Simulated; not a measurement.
# H_i (bond centre, by O) in VO2F (Cc), charge −1, part 2 of 2

Wanted: the geometry of H_i (bond centre, by O) at charge −1 in VO2F (Cc), and the states that it brings. We take a cell of 64 host atoms with 1 H put in.

Plane-wave PAW DFT, PBEsol; relaxation and single points of a defect supercell at fixed charge in a uniform background.

So far: Set-up; Geometry, PBEsol.

### 3. Levels and charges at this geometry

Level of this step: plane-wave PAW DFT, PBEsol; single point of a charged defect supercell on the structure relaxed with PBEsol.

The relaxed structure is kept and the sampling changed to a 2×2×2 shifted mesh. This run also reports how far each state near the gap is spread, and the spin density at the nuclei.

The sampling is now a 2×2×2 shifted mesh.

Input file qm1_M2.point/input.yaml:

```yaml
crystal:
  checkpoint: "../qm1_M2.relax.run"
  host: checkpoint
total_charge: -1
basis:
  ecutwfc: 420
  xc_grid: 2
hamiltonian:
  xc: pbesol
kpoints:
  mp_grid: { grid: [2, 2, 2], shift: [0.5, 0.5, 0.5] }
magnetization:
  spin_polarized: true
  initial_magnetization: 2
  spin_locking: { lock_magnetization: hard }
scf:
  occupations: { method: fermi_dirac, width: 0.01 }
  max_iter: 100
output:
  forces: true
  eigenvalues: true
  charged_corrections:
    epsilon: [[5.36, 0.0, -1.05], [0.0, 4.78, 0.0], [-1.05, 0.0, 5.39]]
    static_epsilon: [[25.77, 0.0, -18.98], [0.0, 17.42, 0.0], [-18.98, 0.0, 27.15]]
    defect_position: [0.546725, 0.450603, 0.603337]
  eigenstates: { localisation: true }
  populations: true
  efg: {}
  band_densities: [{ bands: [v1, v1] }, { bands: [c1, c1] }]
  write_density: true
  write_potential: true
  volumetric_format: npy
  elf: true
checkpoint:
  read: "../qm1_M2.relax.run"
  write: "../qm1_M2.point.run"
  compress: false
  write_wavefunctions: false
  write_every: 100000
```

On the command line:

```
$ dft run input.yaml --threads 4 --pin off --max-ram 7536MiB --backend cpu --events-out ev --progress --plain --runs-dir out
```

Numbers of over 12 decimals in the logs are rounded to 6 here.

The log of the run:

```text
[...]
crystal.checkpoint: the structure is that of <dir>, a `relax` run, at its step 21: its result, under pbesol at a charge of -1 e; 65 atoms read, 0 with a starting moment; crystal.structure_sha256 for this input is
[...]
Crystal: 65 atoms, lattice volume = 803.695 Å³
Basis set: ecut = 420 eV, 15709 PW (Γ), exchange–correlation on 144×144×144 points (8 copies of the dense FFT grid, shifted against one another)
Bands: 323, of which v1, the nominal top of the filled ones, is band 257 counted from 1 (256 counted from 0)
Symmetry: 1 space group operations
[...]
k-points: 4 of 8 (time reversal used)
[...]
Stability of the state it starts from, as read at its close in the collinear treatment: not read negative (Ritz values of 1 − χ₀K, real part plus size of imaginary part, from 0.97 to 1.0, by its mixing steps under no symmetry); [...]
Starting moments: Σ|m| = 2 μB on 65 of 65 sites; this step starts from the density that it was given
[...]
iter 1 solved again at ethr=9.99e-5 eV; its pass at ethr=3.10e-3 eV (dr2=5.14e-1 eV) is discarded
[...]
SCF iter  27: F=-76961.447487 eV  HF=-76961.447487 eV  |F-HF|=3.06e-9  |Δ(HF+E_count)|=  2.91e-11  Δρ=5.33e-7 (↑5.33e-7 ↓3.21e-7)  dr2=4.13e-9  dr2_m=8.38e-10  M=2.000 μB ∫|m|=2.980 μB  ethr=2.08e-12  ⟨swp⟩=5.0  Hψ=9529  notcnv=0
SCF 1 converged in 27 iterations: F = -76961.447487 eV  dr2 = 4.13e-9
[...]
SCF converged after 27 iterations
[...]
Magnetization: 2.0000 μB (258.0000 up, 256.0000 down)
Absolute magnetization: 2.9810 μB (∫|ρ↑−ρ↓|, with the PAW one-centre terms)
[...]
Per-site moments (μB) at R_I (Å): [(0.074306, 0.666613), (0.070751, 0.667007), (-0.00927019, 0.666613), [... 62 left out ...]
Free energy (F): -76961.447487 eV
[...]
Internal energy: -76961.438502 eV  (E = F + TS)
E sigma→0 (E₀):  -76961.442994 eV
Entropy (-TS):   -0.008986 eV (-0.138 meV/atom)
Fermi energy:    5.402579 (↑ 5.421533, ↓ 4.589493) eV
[...]
--- Forces (eV/Å), atoms counted from 1 ---
  atom   1  V     -0.05046635    -0.01515195    -0.00669354
  atom   2  V     -0.06729579     0.00681005    -0.01936883
  [... 14 atoms left out ...]
  atom  17  V     -0.09993105    -0.04041251     0.00523544
  [... 12 atoms left out ...]
  atom  30  O      0.05408006     0.03777604     0.00947974
  [... 5 atoms left out ...]
  atom  36  O      0.01304276     0.04820895     0.05223403
  [... 5 atoms left out ...]
  atom  42  V     -0.09330691     0.02148024    -0.00148894
  [... 1 atom left out ...]
  atom  44  O      0.05103969    -0.01005107    -0.00375463
  atom  45  O     -0.06984608    -0.01068350    -0.08491045
  [... 1 atom left out ...]
  atom  47  F      0.01866221    -0.03066080     0.03604392
  atom  48  F      0.04452751    -0.01947292     0.00058551
  [... 10 atoms left out ...]
  atom  59  O      0.12302600    -0.00053284     0.06483522
  [... 5 atoms left out ...]
  atom  65  H     -0.02370343    -0.00537324    -0.01723486
  max |Σ_I F_I| component: 1.39e-5 eV/Å
--- PAW observables at the nuclei: V_zz in 10²¹ V/m², potentials from the cell's mean, atoms counted from 1 ---
  [... 32 lines on atoms farther from the defect left out ...]
  atom  17  V  V_zz =    -4.812685   η = 0.8641   by run symmetry: allowed
            electrostatic potential = -2684.306396 V   contact ρ = 65852.072523 e/Å³   contact ρ_s (e/Å³): all electrons -0.177460, valence +0.100096
  [... 24 lines on atoms farther from the defect left out ...]
  atom  30  O  V_zz =   -10.674137   η = 0.4453   by run symmetry: allowed
[...]
atom  36  O  V_zz =    -5.400886   η = 0.1453   by run symmetry: allowed
[...]
atom  42  V  V_zz =    -4.797101   η = 0.9094   by run symmetry: allowed
[...]
atom  44  O  V_zz =    -5.203646   η = 0.1381   by run symmetry: allowed
[...]
atom  45  O  V_zz =    +2.254802   η = 0.6439   by run symmetry: allowed
[...]
atom  47  F  V_zz =   +11.808828   η = 0.1949   by run symmetry: allowed
[...]
atom  48  F  V_zz =   +11.661941   η = 0.2492   by run symmetry: allowed
[...]
atom  59  O  V_zz =    +0.806131   η = 0.6513   by run symmetry: allowed
[...]
atom  65  H  V_zz =    +3.213379   η = 0.1215   by run symmetry: allowed
[...]
F Makov-Payne    = n/a  (the rows are of the electrons' constant alone; dft place-levels tells what screens the charge)
[...]
--- Band table (eV; the first three rows and the last of 8) ---
[...]
[... further k-points left out ...]
--- Löwdin populations: 65 sites ---
  site symbol       q [e]    m [muB]
     0      V     11.6039     0.1174
     1      V     11.6041     0.1118
  [... 14 atoms left out ...]
    16      V     11.5972     0.1626
  [... 12 atoms left out ...]
    29      O      6.6329    -0.0014
  [... 5 atoms left out ...]
    35      O      6.4750    -0.0356
  [... 5 atoms left out ...]
    41      V     11.5961     0.1976
  [... 1 atom left out ...]
    43      O      6.4951    -0.0415
    44      O      6.4014    -0.0216
  [... 1 atom left out ...]
    46      F      7.4489     0.0002
    47      F      7.4848     0.0011
  [... 10 atoms left out ...]
    58      O      6.4249    -0.0131
  [... 5 atoms left out ...]
    64      H      0.6046     0.0012
  spilling = 0.003095 (of n_electrons = 514.000000)
--- Band densities, each state counted as filled ---
  window                                       electrons  max residual (eV)  cut levels
  bands: [v1, v1]                    1.000000 + 1.000000             3.4e-5           0
  bands: [c1, c1]                    1.000000 + 1.000000             3.9e-5           0
```

Run time: 3.7 min. Hardware: 4 threads of Intel Xeon Platinum 8223CL at 3.00GHz (Skylake/Cascade Lake), shared host; peak memory 5.2 GiB; 14 min of CPU time.

Under PBEsol at a 2×2×2 shifted mesh the largest force component on this structure is 0.15 eV/Å, so it isn't at rest in these settings.

From eigenstates.tsv, first k-point; energies on the run's zero. The participation number counts the atoms that a state is spread over, of 65; bands count from 0.

```tsv
spin	band	energy (eV)	occupation	participation	largest share on	share
down	250	3.460	1.00	24.9	O6	0.08
down	251	3.467	1.00	22.9	O4	0.10
down	252	3.497	1.00	21.8	O44	0.10
down	253	3.513	1.00	13.8	O14	0.10
down	254	3.546	1.00	27.5	O20	0.07
down	255	3.603	1.00	32.6	O28	0.06
down	256	5.387	0.00	12.5	V49	0.10
down	257	5.475	0.00	10.9	V18	0.14
down	258	5.879	0.00	13.4	V9	0.10
down	259	5.945	0.00	11.4	V25	0.15
down	260	6.242	0.00	27.1	V17	0.07
up	252	3.505	1.00	14.7	O14	0.10
up	253	3.518	1.00	23.3	O44	0.09
up	254	3.562	1.00	28.5	O46	0.07
up	255	3.623	1.00	33.1	O28	0.05
up	256	5.100	1.00	10.2	V34	0.18
up	257	5.181	1.00	13.0	V9	0.10
up	258	5.586	0.00	11.7	V33	0.14
up	259	5.679	0.00	13.4	V9	0.10
up	260	6.019	0.00	8.9	V42	0.24
up	261	6.152	0.00	15.2	V58	0.09
up	262	6.160	0.00	27.1	V57	0.07
```

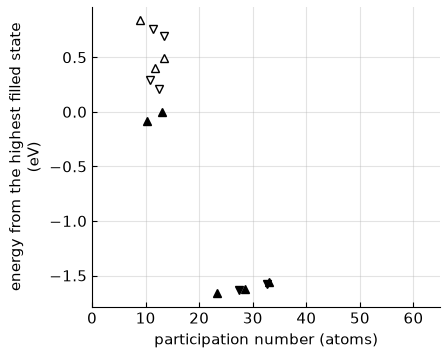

States next to the filling edge at the first k-point: energy against spread. Filled marks are occupied, open marks empty; triangles up and down are the spins.

Valence electrons by atom (Löwdin), nearest atoms first, with the excess over far atoms of the same element, which can also hold differences between inequivalent host sites (the log counts sites from 0):

```tsv
atom	distance from the centre (Å)	electrons	excess
O30	0.95	6.633	0.181
V42	1.03	11.596	-0.011
H65	1.64	0.605	-
O45	1.91	6.401	-0.051
O44	2.07	6.495	0.043
F48	2.12	7.485	0.013
O59	2.40	6.425	-0.027
V17	2.70	11.597	-0.010
```

The largest moments in the atoms' spheres: V34 0.21, V25 0.20, V42 0.12, V17 0.10, V18 0.09, V41 0.09 μB.

Contact couplings A = (2/3) μ0 ge μB gN μN ρs / (2S h), for each element's most abundant magnetic isotope:

```tsv
atom	isotope	distance from the centre (Å)	contact spin density (e/Å³)	A (MHz)
V34	51V	4.69	-0.364	-31.8
V25	51V	3.62	-0.334	-29.1
V42	51V	1.03	-0.210	-18.3
V17	51V	2.70	-0.177	-15.5
V33	51V	3.99	-0.156	-13.6
V18	51V	6.39	-0.153	-13.3
V41	51V	4.74	-0.149	-13.0
V58	51V	4.73	-0.134	-11.7
V50	51V	5.25	-0.132	-11.5
V9	51V	5.70	-0.132	-11.5
```

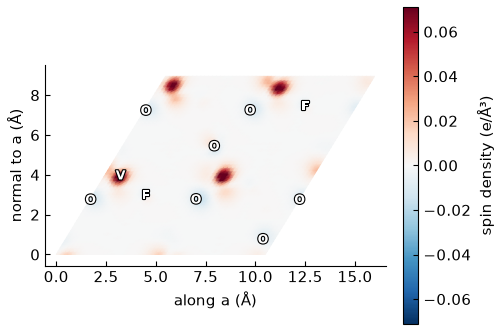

Spin density in the ab plane at fractional z = 0.603, through the centre, with atoms of V and O and F within 0.45 Å of it.

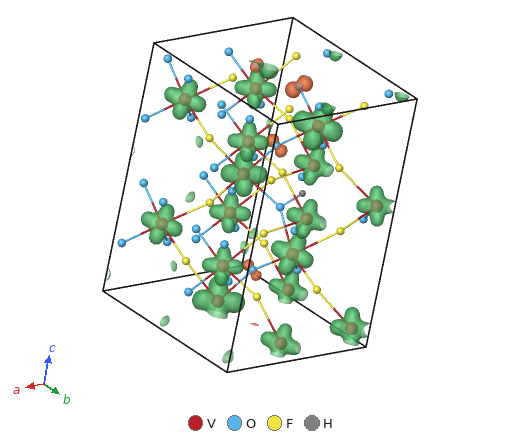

Surfaces of spin density = ±0.045 e/Å³, which hold about 50 % of the integral of its size. The two colours are the two signs. Bonds to atoms that aren't drawn are left out.

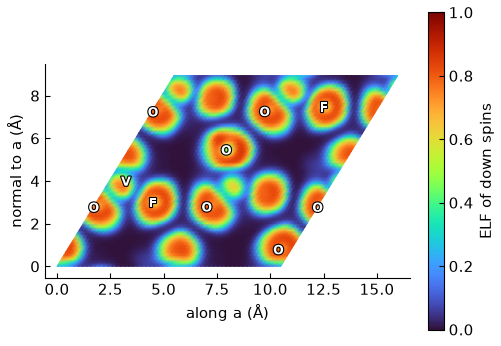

ELF of down spins in the ab plane at fractional z = 0.603, through the centre, with atoms of V and O and F within 0.45 Å of it. It is the smooth field of the valence electrons, not physical close to the nuclei.

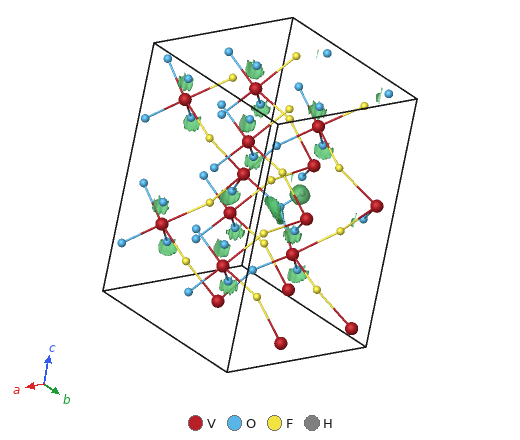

Surface of ELF of down spins = 0.85. Bonds to atoms that aren't drawn are left out.

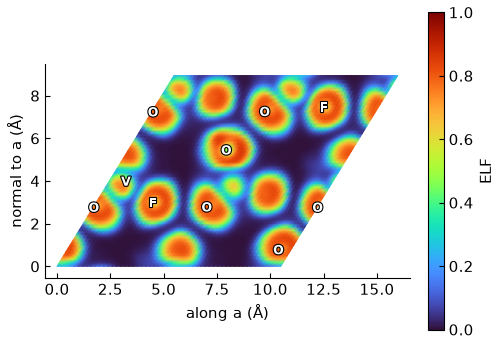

ELF in the ab plane at fractional z = 0.603, through the centre, with atoms of V and O and F within 0.45 Å of it. It is the smooth field of the valence electrons, not physical close to the nuclei.

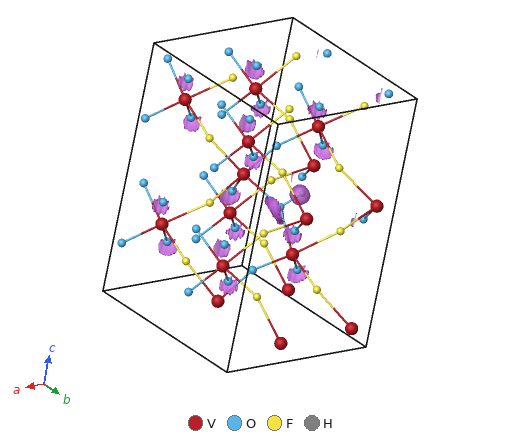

Surface of ELF = 0.85. Bonds to atoms that aren't drawn are left out.

### 4. What came out

| Quantity | Value |
| --- | --- |
| charge | −1 |
| total moment | 2.00 μB, locked in the input |
| energy gained in the first finished relaxation of this state as set up | 22.77 eV, from the start as set up |
| largest displacement from the places given at the start | 1.64 Å |
| neighbours of H65 | O 1.00, F 1.76, F 2.10, O 2.27, V 2.40, V 2.41 Å |
| states at the filling edge | filled in part |

What this shows: At charge −1 the cell relaxes by 22.77 eV from its start (a figure that depends in part on that start) in its first finished relaxation; after the last one (PBEsol) atoms stand up to 1.64 Å from the places given at the start. The energy fell by 22.770 eV from the randomly displaced start; against the sites as typed, H65 ends farthest off, by 1.64 Å, once the mean shift is taken out. H65 ends 1.64 Å from where it was put, so the defect's name tells the start alone. Under PBEsol at a 2×2×2 shifted mesh, some levels at the filling edge are filled in part, under a smearing of 0.01 eV. Under PBEsol the spin or a carrier reads as spread out; as far as it is, those hyperfine couplings shrink as the cell grows and aren't those of a centre alone. Keep in mind: PBEsol makes the gap too small and tends to spread out bound carriers; force components of up to 0.15 eV/Å remain in a run at the final settings.

[Logs are printed without paths, hosts, clocks, repeated set-up lines and the standing remarks that a program may print on its own settings, such as how far it seeks lower states.]

[Hosts, paths, dates, database ids (printed as entryN), source tags and the programs' standing remarks are cut or masked in the printed files.]

[A defect's name tells the site on which it was built; relaxed atoms can leave that site.]

[For some hosts the program warned that the k-mesh of the response run may be too coarse for force constants and the static dielectric constant; such warnings are not shown here.]
